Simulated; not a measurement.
## Run report: BSi3H9, single-point calculation

The run: single-point calculation of BSi3H9. Method and program: RHF, rpa/aug-cc-pVDZ.

Some settings of this run were made unusual or wrong on purpose. The geometry comes from this level: PBE0-D4/def2-TZVP.

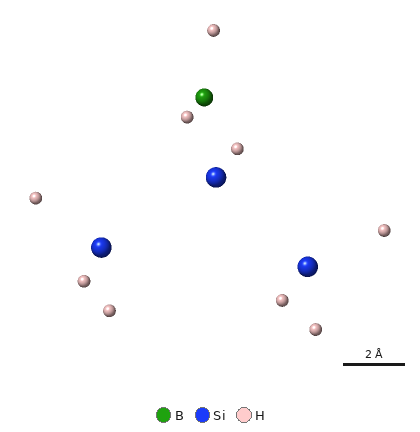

Fig. 1: The structure (ball-and-stick view, seen at a tilt). Sticks are drawn by distance; a stretched bond gets none, so the picture shows separate pieces.

**Input file**
```yaml
crystal:
  periodic: [false, false, false]
  atoms:
    - {symbol: B, position_ang: [-0.558422, 3.546201, -1.951519]}
    - {symbol: Si, position_ang: [0.818467, 0.124419, -1.229146]}
    - {symbol: Si, position_ang: [2.623629, 0.157521, 2.817928]}
    - {symbol: Si, position_ang: [-2.572518, -2.711832, -0.916759]}
    - {symbol: H, position_ang: [-2.070406, 4.429688, -0.521044]}
    - {symbol: H, position_ang: [0.047092, 4.772743, -3.747926]}
    - {symbol: H, position_ang: [2.695910, -0.857321, -3.087514]}
    - {symbol: H, position_ang: [0.673072, 0.932910, 4.687446]}
    - {symbol: H, position_ang: [4.782943, 1.951420, 2.973712]}
    - {symbol: H, position_ang: [3.548927, -2.412823, 3.483241]}
    - {symbol: H, position_ang: [-4.010318, -2.876837, -3.327355]}
    - {symbol: H, position_ang: [-1.625635, -5.277845, -0.264914]}
    - {symbol: H, position_ang: [-4.314003, -1.843627, 1.111629]}
basis:
  gaussian: {orbitals: aug-cc-pVDZ}
hamiltonian: {xc: {name: HF}}
correlation: {method: rpa}
```

Command:
```bash
dft run in.yaml --threads 4 --pin off --events-out ev --progress --plain --max-ram 10444MiB
```

**What the program printed**
```
Functional definition: HF
  name "HF"
  cite "Fock, Z. Phys. 61, 126 (1930) doi:10.1007/BF01340294"
  parent pbe
  exchange = exact_x
  correlation = 0
1817 factors; integrals over basis functions are off by at most 6.6e-4 eV
mean field evaluation 1: about -24343.5006 eV, gradient 3.2e1 eV
mean field evaluation 2: about -24343.5006 eV, gradient 3.2e1 eV
mean field evaluation 4: about -24353.3651 eV, gradient 1.8e1 eV
mean field evaluation 8: about -24356.5754 eV, gradient 5.8e-1 eV
mean field evaluation 16: about -24356.6278 eV, gradient 1.4e-3 eV
mean field evaluation 32: about -24352.1890 eV, gradient 4.0e0 eV
mean field evaluation 64: about -24355.1432 eV, gradient 9.4e0 eV
mean field evaluation 96: about -24356.3874 eV, gradient 6.0e-1 eV
mean field -24356.62780247 eV, -895.0895622255 hartree, gradient 2.2e-6 eV, S^2 0.000000; 8 other end points of the search recorded, 0 dependent functions left out; unrestricted orbitals would lower it
mean field evaluation 128: about -24370.8488 eV, gradient 1.0e-1 eV
unrestricted determinant -24370.84935737 eV, -895.6121947283 hartree, S^2 6.9362
16 core orbitals not correlated: weight in the atoms' cores, before any rotation towards them, 1.000 or more for the frozen orbitals, at most 0.000 for the correlated occupied ones
reference -24356.62780247 eV, -895.0895622255 hartree; 12, 12 occupied and 157, 157 virtual orbitals, 1817 factors
Total energy: -24376.02651139 eV, -895.8024516293 hartree
```

**Outcome**

```tsv
quantity	value
outcome	converged
total energy	−24376.0265 eV
mean-field energy	−24356.6278 eV
SCF solution under orbital rotations	stable within restricted orbitals
hardware	4 threads of Arm Neoverse V2, 23 GiB of memory available, shared host
wall time	18 s (CPU time 66 s)
peak memory	0.68 GiB
```

**Diagnosis**

A setting was made wrong on purpose: the coordinates are scaled as if typed in the wrong unit. The program still converged; that alone doesn't make its numbers results for the intended system.
